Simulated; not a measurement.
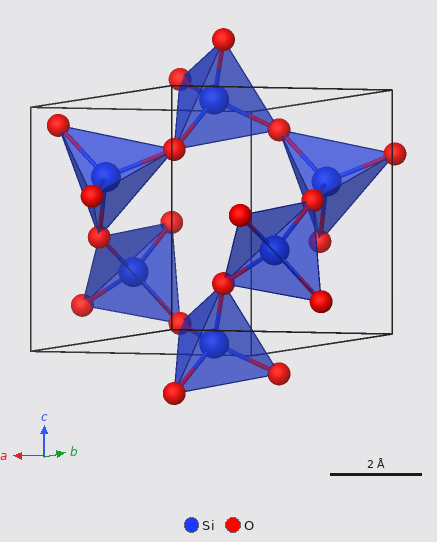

Fig. 1: The structure as given in the input (polyhedral view of the cell of the calculation, seen at an oblique angle; polyhedra are completed across the faces of the cell).

**SiO2: field-gradient calculation**

- system: SiO2 (P3₁21, 9 atoms in the cell)
- method: DFT, PBE, plane waves, PAW, no spin polarisation

**Input file**
```yaml
crystal:
  lattice:
    - [4.9158, 0.0, 0.0]
    - [-2.4579, 4.2572076799, 0.0]
    - [0.0, 0.0, 5.4091]
  atoms:
    - { symbol: Si, position: [0.5337779807, 0.0, 0.3333333333] }
    - { symbol: Si, position: [0.0, 0.5337779807, 0.6666666667] }
    - { symbol: Si, position: [0.4662220193, 0.4662220193, 0.0] }
    - { symbol: O, position: [0.1360610292, 0.4096167292, 0.8869526613] }
    - { symbol: O, position: [0.5903832708, 0.7264443, 0.2202859946] }
    - { symbol: O, position: [0.2735557, 0.8639389708, 0.553619328] }
    - { symbol: O, position: [0.4096167292, 0.1360610292, 0.1130473387] }
    - { symbol: O, position: [0.7264443, 0.5903832708, 0.7797140054] }
    - { symbol: O, position: [0.8639389708, 0.2735557, 0.446380672] }
kpoints:
  mp_grid: { grid: [5, 5, 4] }
scf:
  occupations: { method: fermi_dirac, width: 0.05 }
  algorithm: direct_min
hamiltonian:
  xc: pbe
  pseudopotentials: { kind: paw, frozen_core: stored }
output:
  forces: true
  stress: true
  populations: true
  efg: { quadrupole_moments_barn: { O: -0.02558 } }
```

Hardware: 1 thread of Intel Xeon @ 2.50GHz (Skylake/Cascade Lake), 32 GiB of memory available, shared host.

Launched with:
```bash
dft run input.yaml --threads 1 --pin off --max-ram 3072MiB --backend cpu --events-out ev --progress --plain --runs-dir out
```

**What the program printed**
```
Engine: dft, x86_64-unknown-linux-gnu
Pseudopotentials: kind: paw
Pseudopotential: Si, paw, valence charge 4, recommended cutoff 420 eV (normal), Si.paw
Pseudopotential: O, paw, valence charge 6, recommended cutoff 420 eV (normal), O.paw
Functional definition: PBE
  parameter kappa = 0.804
  parameter beta = 0.06672455060314922
  exchange = pbe_x(kappa = kappa, mu = beta*pi^2/3)
  correlation = pbe_c(beta = beta)
Crystal: 9 atoms, lattice volume = 113.199 Å³
Basis set: ecut = 420 eV, 2209 PW (Γ), exchange–correlation on 72×72×80 points (8 copies of the dense FFT grid, shifted against one another)
Bands: 33, of which v1, the nominal top of the filled ones, is band 24 counted from 1 (23 counted from 0)
Symmetry: 6 space group operations
Space group: P3121 (ITA 152), of the structure as read, at distance tolerance 4.8e-5 Å
k-points: 17 of 100 (time reversal used)
Non-local potential: Si, projectors of the file, l = 0: 2, l = 1: 2, l = 2: 2
Non-local potential: O, projectors of the file, l = 0: 2, l = 1: 2, l = 2: 1
PAW form: soft (Blöchl's): semilocal exchange-correlation on the pseudo side does not see the compensation charge
PAW one-centre angular grid: Si, 110 points (default); XC on 64 Gauss nodes
PAW one-centre angular grid: O, 110 points (default); XC on 64 Gauss nodes
Initial density: superposition of atomic densities (neutral atoms: chi_scale 0, normalization atom), corrected by the library's trained network
Initial wavefunctions: pseudopotential atomic-orbital guess
Functional: x = pbe(κ = 0.804, μ = 0.2195149727645171), c = pbe(β = 0.06672455060314922)
SCF iter   1: F=—  HF=-5322.171156 eV  |F-HF|=—  |Δ(HF+E_count)|=         —  Δρ=1.16e-3  dr2=7.11e-4  ethr=1.77e-3  ⟨swp⟩=11.2  Hψ=3143  notcnv=0
preconditioner: auto → Resta (q_TF=auto, 2.365 Å⁻¹)  ε∞=3.1  [insulator: Δε(μ)=5.856 eV  Ē_g=16.809 eV  σ=0.050 eV  W_gap=1.00  n_scr=22 (ndim 8)  ℏωp=24.2 eV  f_vac=0.102  D(μ)=0.00/eV (n_scr^D=0)  ε∞_Penn≈3.1]
SCF iter   2: F=—  HF=-5322.174053 eV  |F-HF|=—  |Δ(HF+E_count)|=   2.90e-3  Δρ=4.49e-4  dr2=2.09e-4  ethr=1.48e-6  ⟨swp⟩=4.4  Hψ=1759  notcnv=0  defer=1
iter 3 solved again at ethr=3.13e-8 eV; its pass at ethr=4.35e-7 eV (dr2=1.50e-5 eV) is discarded
SCF iter   3: F=—  HF=-5322.173970 eV  |F-HF|=—  |Δ(HF+E_count)|=   8.36e-5  Δρ=1.17e-4  dr2=1.54e-5  ethr=3.13e-8  ⟨swp⟩=2.0  Hψ=2245  notcnv=0
SCF iter   4: F=—  HF=-5322.173963 eV  |F-HF|=—  |Δ(HF+E_count)|=   7.02e-6  Δρ=1.11e-5  dr2=1.00e-7  ethr=3.13e-8  ⟨swp⟩=2.0  Hψ=969  notcnv=0
SCF iter   5: F=-5322.173963 eV  HF=-5322.173963 eV  |F-HF|=1.56e-8  |Δ(HF+E_count)|=   1.27e-8  Δρ=5.10e-6  dr2=1.80e-8  ethr=2.09e-10  ⟨swp⟩=4.0  Hψ=1469  notcnv=0
SCF 1 converged in 5 iterations: F = -5322.173963 eV  dr2 = 1.80e-8
  Residual-converged pass: ⟨swp⟩=3.0  Hψ=1165  notcnv=0  max |occ|·‖R‖ = 5.4e-6 eV (tolerance 6.7e-6 eV)  dr2=1.79e-8  dr2_onsite=1.69e-9  max |Δocc| = 0.0e0
  greatest PAW one-centre occupation: 0.862 electrons in one spin orbital (limit 2), on the O atom at site 8 (counted from 0), in its partial waves of l = 0
SCF converged after 5 iterations
Stability not checked: this state was not tested for a lower state beside it, because a direct minimisation reached the state, and no test of it is asked (direct_minimisation; see scf.lower_state_search)
Free energy (F): -5322.173963 eV
Harris-Foulkes:  -5322.173963 eV  (|F-HF|=1.56e-8)
Internal energy: -5322.173963 eV  (E = F + TS)
E sigma→0 (E₀):  -5322.173963 eV
Fermi energy:    5.540279 eV
--- Per-component energies (eV) ---
  E_band       = -201.405562
  E_kinetic    = 1206.040024
  E_local      = -2905.551483  (includes V_loc(G=0)·N_el)
  E_nonlocal   = 360.028865
  E_hartree    = 1039.243241
  E_xc         = -612.642396
  E_vxc        = -711.110083  (∫ρ·V_xc dr)
  E_paw        = -2493.298746  (= ΣΔE_a)
  E_vpaw       = -229.307271  (= ΣTr[D̂ρ^β])
  E_aug_tail   = 0.015539  (compensation charges beyond the density's cutoff)
  E_ewald      = -1916.009007
  E_smearing   = -0.000000  (= −TS)
  E_closure    = -0.000000  (closes the sum)
  Σ components = -5322.173963   (vs F -5322.173963, Δ=0.00e0)
--- Forces (eV/Å), atoms counted from 1 ---
  atom   1  Si     0.00960760    -0.00000000    -0.00000000
  atom   2  Si    -0.00480380     0.00832042     0.00000000
  atom   3  Si    -0.00480380    -0.00832042    -0.00000000
  atom   4  O     -0.00161277     0.01609452     0.00280611
  atom   5  O     -0.01313188    -0.00944396     0.00280611
  atom   6  O      0.01474465    -0.00665056     0.00280611
  atom   7  O      0.01474465     0.00665056    -0.00280611
  atom   8  O     -0.00161277    -0.01609452    -0.00280611
  atom   9  O     -0.01313188     0.00944396    -0.00280611
  max |Σ_I F_I| component: 3.64e-17 eV/Å
--- Stress (GPa, compression-positive) ---
        2.256999      -0.000000       0.000000
       -0.000000       2.256999       0.000000
        0.000000       0.000000       2.505157
  P = ⅓ Tr σ = 2.3397 GPa (23.397 kbar)
--- PAW observables at the nuclei: V_zz in 10²¹ V/m², potentials from the cell's mean, atoms counted from 1 ---
  atom   1  Si V_zz =    +0.597247   η = 0.6079   by run symmetry: allowed
            electrostatic potential = -1354.905936 V   contact ρ = none
  atom   2  Si V_zz =    +0.597247   η = 0.6079   by run symmetry: allowed
            electrostatic potential = -1354.905936 V   contact ρ = none
  atom   3  Si V_zz =    +0.597247   η = 0.6079   by run symmetry: allowed
            electrostatic potential = -1354.905936 V   contact ρ = none
  atom   4  O  V_zz =    +9.632331   η = 0.2522   by run symmetry: allowed   C_q = -5.9578 MHz
            electrostatic potential = -619.347549 V   contact ρ = none
  atom   5  O  V_zz =    +9.632331   η = 0.2522   by run symmetry: allowed   C_q = -5.9578 MHz
            electrostatic potential = -619.347549 V   contact ρ = none
  atom   6  O  V_zz =    +9.632331   η = 0.2522   by run symmetry: allowed   C_q = -5.9578 MHz
            electrostatic potential = -619.347549 V   contact ρ = none
  atom   7  O  V_zz =    +9.632331   η = 0.2522   by run symmetry: allowed   C_q = -5.9578 MHz
            electrostatic potential = -619.347549 V   contact ρ = none
  atom   8  O  V_zz =    +9.632331   η = 0.2522   by run symmetry: allowed   C_q = -5.9578 MHz
            electrostatic potential = -619.347549 V   contact ρ = none
  atom   9  O  V_zz =    +9.632331   η = 0.2522   by run symmetry: allowed   C_q = -5.9578 MHz
            electrostatic potential = -619.347549 V   contact ρ = none
--- Band table (eV; the first three rows and the last of 17) ---
  k-point 0: bands = ["-16.7556", "-15.2487", "-15.2487", "-14.6097", "-14.6097", "-14.5962", "-5.5328", "-5.5328", "-2.7690", "-2.7513", "-2.5416", "-2.5416", "-0.3264", "-0.3264", "-0.0794", "0.1692", "1.1633", "1.1633", "1.1984", "1.5209", "1.5209", "1.7343", "2.2691", "2.2691", "8.3931", "11.7577", "11.7577", "12.3324", "12.3324", "13.5445", "14.0288", "14.7690", "14.8403"]
  k-point 1: bands = ["-16.6342", "-15.7927", "-14.8115", "-14.6151", "-14.6004", "-14.5970", "-6.3023", "-4.5199", "-2.9980", "-2.8256", "-2.8052", "-2.1727", "-0.4167", "-0.0812", "-0.0105", "0.3591", "0.8820", "1.0250", "1.1067", "1.1567", "1.4374", "1.9012", "2.3577", "2.4347", "9.0005", "11.6095", "11.6696", "11.8001", "12.7819", "13.2302", "13.7365", "14.4216", "14.5014"]
  k-point 2: bands = ["-16.2914", "-16.2914", "-14.6406", "-14.6096", "-14.6096", "-14.5902", "-6.5906", "-3.5800", "-3.5800", "-2.9201", "-2.9201", "-1.9717", "-0.1245", "-0.1245", "-0.0164", "0.5856", "0.5856", "0.8260", "0.8260", "1.1523", "1.3064", "2.2613", "2.2613", "2.4780", "10.3635", "10.3635", "11.6104", "12.1661", "12.1661", "13.2391", "14.0268", "14.0546", "14.0546"]
  k-point 16: bands = ["-16.1743", "-15.6881", "-15.4034", "-14.7092", "-14.6574", "-14.6523", "-5.3181", "-4.7186", "-3.8446", "-2.5300", "-2.3894", "-2.2815", "-0.6537", "-0.4012", "0.0015", "0.5542", "0.6437", "0.8473", "1.4811", "1.5694", "1.6595", "1.7596", "1.9476", "2.1992", "11.2195", "11.9440", "12.2231", "12.3570", "12.5328", "12.9556", "13.1628", "13.6152", "13.9629"]
--- Löwdin populations: 9 sites ---
  site symbol       q [e]
     0     Si      2.2126
     1     Si      2.2126
     2     Si      2.2126
     3      O      6.7855
     4      O      6.7855
     5      O      6.7855
     6      O      6.7855
     7      O      6.7855
     8      O      6.7855
  spilling = 0.013523 (of n_electrons = 48.000000)
```

**File populations.tsv**
```
# site	symbol	l	j	q
# orbitals = lowdin
# n_electrons = 48.000000
# spilling = 0.013523
0	Si	0_3S	-	0.694744
0	Si	1_3P	-	1.517898
1	Si	0_3S	-	0.694744
1	Si	1_3P	-	1.517898
2	Si	0_3S	-	0.694744
2	Si	1_3P	-	1.517898
3	O	0_2S	-	1.607013
3	O	1_2P	-	5.178483
4	O	0_2S	-	1.607013
4	O	1_2P	-	5.178483
5	O	0_2S	-	1.607013
5	O	1_2P	-	5.178483
6	O	0_2S	-	1.607013
6	O	1_2P	-	5.178483
7	O	0_2S	-	1.607013
7	O	1_2P	-	5.178483
8	O	0_2S	-	1.607013
8	O	1_2P	-	5.178483
```

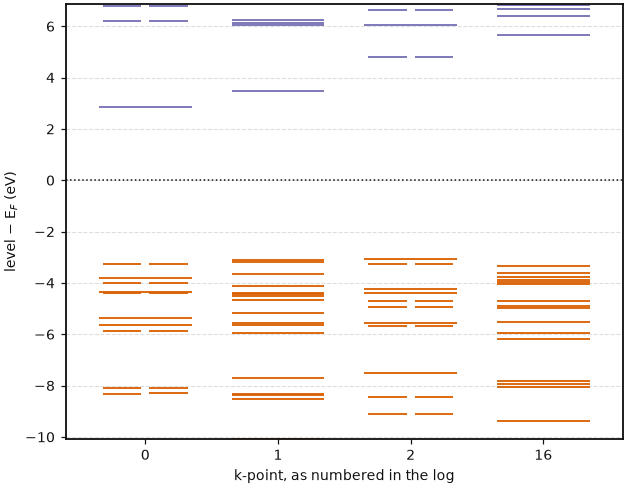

Fig. 2: Kohn–Sham levels near the Fermi level (dotted) at the few k-points that the log prints; levels within 0.02 eV of each other stand side by side. Among these points the highest filled and lowest empty levels are 5.92 eV apart; the gap on the full mesh, 5.86 eV, has an edge at a point that isn't printed.

**Key numbers**

| quantity | value |
| --- | --- |
| outcome | converged |
| space group (tolerance 0.01 Å) | P3₁21 (152) |
| electrons treated | 48 |
| free energy | −5322.1740 eV |
| Fermi energy | 5.540 eV |
| gap on the k-point mesh | 5.86 eV |
| pressure | 2.34 GPa |
| field gradient V_zz (10²¹ V/m²) | Si 0.60, Si 0.60, Si 0.60, O 9.63, O 9.63, O 9.63, O 9.63, O 9.63 (the first 8 of 9 sites) |
| largest force (length of the vector), held atoms and coordinates included | 0.016 eV/Å |
| wall time | 13 s |
| peak memory | 0.45 GiB |

**Notes**

Settings chosen away from the usual ones: scf.algorithm = "direct_min", scf.occupations.method = "fermi_dirac", scf.occupations.width = 0.05.
